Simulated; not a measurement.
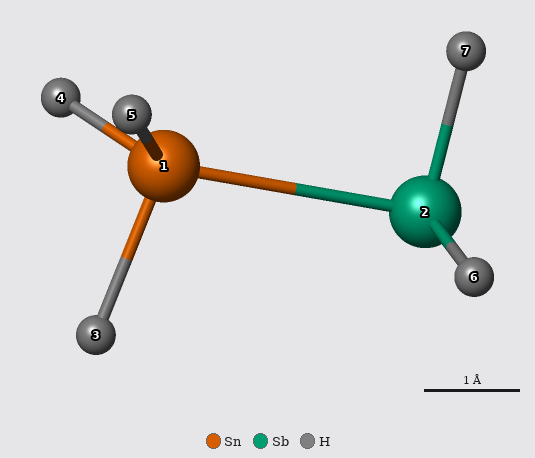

Figure 1. The input geometry (ball-and-stick view, seen on its broad side; atoms are numbered from 1 in the order of the input). Sticks mark near contacts. Bond lengths as drawn: H–Sb 1.81 to 1.83 Å, H–Sn 1.59 to 1.93 Å and Sb–Sn 2.91 Å.

**SnSbH₅: single-point calculation**

The run: single-point calculation of SnSbH₅. Method and program: RHF-CCSD(T), frozen core with filled d shells/def2-TZVPP.

The geometry is a randomly displaced structure. Figures and captions count atoms from 1; the log counts them from 0 in places.

## The input
```yaml
crystal:
  periodic: [false, false, false]
  atoms:
    - {symbol: Sn, position_ang: [-0.669500, -0.528400, -0.523400]}
    - {symbol: Sb, position_ang: [1.658400, 0.020100, 1.137100]}
    - {symbol: H, position_ang: [-1.777700, -1.421200, 0.787100]}
    - {symbol: H, position_ang: [-0.739300, -1.708600, -1.589800]}
    - {symbol: H, position_ang: [-1.550100, 0.806300, -1.243000]}
    - {symbol: H, position_ang: [0.950800, 1.528300, 1.891800]}
    - {symbol: H, position_ang: [2.405700, 0.944000, -0.227300]}
basis:
  gaussian: {orbitals: def2-TZVPP}
correlation: {method: ccsd_t, frozen_orbitals: {H: 0, Sb: 9, Sn: 9}}
output: {forces: true}
```

## What the program printed
```
Functional definition: HF
  name "HF"
  cite "Fock, Z. Phys. 61, 126 (1930) doi:10.1007/BF01340294"
  parent pbe
  exchange = exact_x
  correlation = 0
1305 factors; integrals over basis functions are off by at most 5.4e-4 eV
mean field evaluation 1: about -12393.0339 eV, gradient 1.2e1 eV
mean field evaluation 2: about -12393.1566 eV, gradient 1.2e1 eV
mean field evaluation 4: about -12394.0198 eV, gradient 2.1e0 eV
mean field evaluation 8: about -12394.0366 eV, gradient 1.3e-1 eV
mean field evaluation 16: about -12393.7784 eV, gradient 4.5e0 eV
mean field -12394.03669946 eV, -455.4724477255 hartree, gradient 1.9e-6 eV, S^2 0.000000; 0 other end points of the search recorded, 0 dependent functions left out
18 core orbitals not correlated: weight in the atoms' cores, before any rotation towards them, 0.998 or more for the frozen orbitals, at most 0.001 for the correlated occupied ones
reference -12394.03669946 eV, -455.4724477255 hartree; 7, 7 occupied and 145, 145 virtual orbitals, 1305 factors
second order -6.69940108 eV of doubles, -0.00000000 eV of singles
cycle   1  -7.59498589 eV  change   -9.0e-1 eV  update   8.5e-2
cycle   2  -7.98005489 eV  change   -3.9e-1 eV  update   3.2e-2
cycle   3  -8.00829722 eV  change   -2.8e-2 eV  update   9.7e-3
cycle   4  -8.00622058 eV  change    2.1e-3 eV  update   3.6e-3
cycle   5  -8.00528983 eV  change    9.3e-4 eV  update   1.1e-3
cycle   6  -8.00505111 eV  change    2.4e-4 eV  update   3.8e-4
cycle   7  -8.00510600 eV  change   -5.5e-5 eV  update   1.4e-4
cycle   8  -8.00515300 eV  change   -4.7e-5 eV  update   4.5e-5
cycle   9  -8.00514544 eV  change    7.6e-6 eV  update   1.4e-5
cycle  10  -8.00514160 eV  change    3.8e-6 eV  update   4.3e-6
```

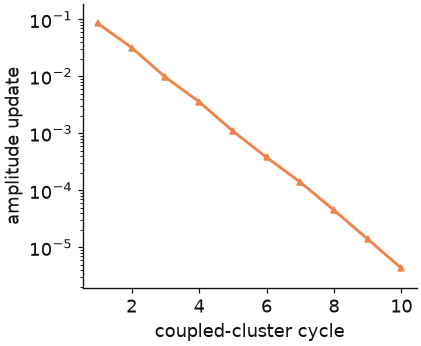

Figure 2. Convergence of the coupled-cluster equations: amplitude update against the coupled-cluster cycle. The residual falls at every step.

```
perturbative correction -0.27924310 eV, -0.0102619947 hartree
the calculation of the forces begins
Total energy: -12402.32108416 eV, -455.7768932477 hartree
Atom 0 at    -0.669500    -0.528400    -0.523400 Å, force    -1.316046     0.946560     3.057662 eV/Å
Atom 1 at     1.658400     0.020100     1.137100 Å, force    -0.269119     1.337065    -0.790669 eV/Å
Atom 2 at    -1.777700    -1.421200     0.787100 Å, force     0.863136     1.037165    -1.051961 eV/Å
Atom 3 at    -0.739300    -1.708600    -1.589800 Å, force     0.438911    -1.664001    -1.727777 eV/Å
Atom 4 at    -1.550100     0.806300    -1.243000 Å, force     0.288332    -0.172948     0.302219 eV/Å
Atom 5 at     0.950800     1.528300     1.891800 Å, force     0.368600    -1.022620    -0.660680 eV/Å
Atom 6 at     2.405700     0.944000    -0.227300 Å, force    -0.373814    -0.461222     0.871206 eV/Å
Dipole moment:     0.241986     0.015868    -0.042135 e Å
```

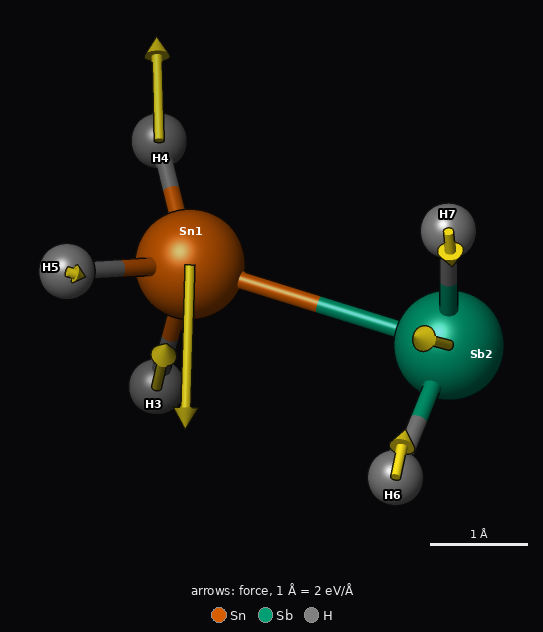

Figure 3. Forces on the atoms as yellow arrows (ball-and-stick view, seen at a tilt; atoms are numbered from 1 in the order of the input). The largest act on Sn1 (3.46 eV/Å); H4 (2.44 eV/Å); H3 (1.71 eV/Å); Sb2 (1.58 eV/Å), among others. The geometry is not a stationary point of this energy.

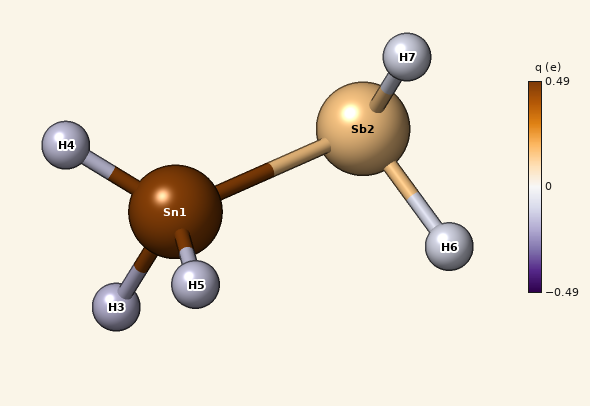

Figure 4. Mulliken charges, as the colour of each atom (ball-and-stick view, seen at a tilt; atoms are numbered from 1 in the order of the input). By element: Sn +0.47, Sb +0.15 and H −0.16 to −0.09 e.

## Key numbers

| quantity | value |
| --- | --- |
| outcome | converged |
| total energy | −12402.3211 eV |
| mean-field energy | −12394.0367 eV |
| CCSD correlation | −8.0051 eV |
| (T) correction | −0.2792 eV |
| T1 diagnostic | 0.015 |
| SCF solution under orbital rotations | stable |
| largest force (length of the vector), held atoms and coordinates included | 3.461 eV/Å |
| dipole moment | 1.18 D |
| hardware | 4 CPU threads, shared host |
| wall time | 40 s (CPU time 2.6 min) |
| peak memory | 2.5 GiB |
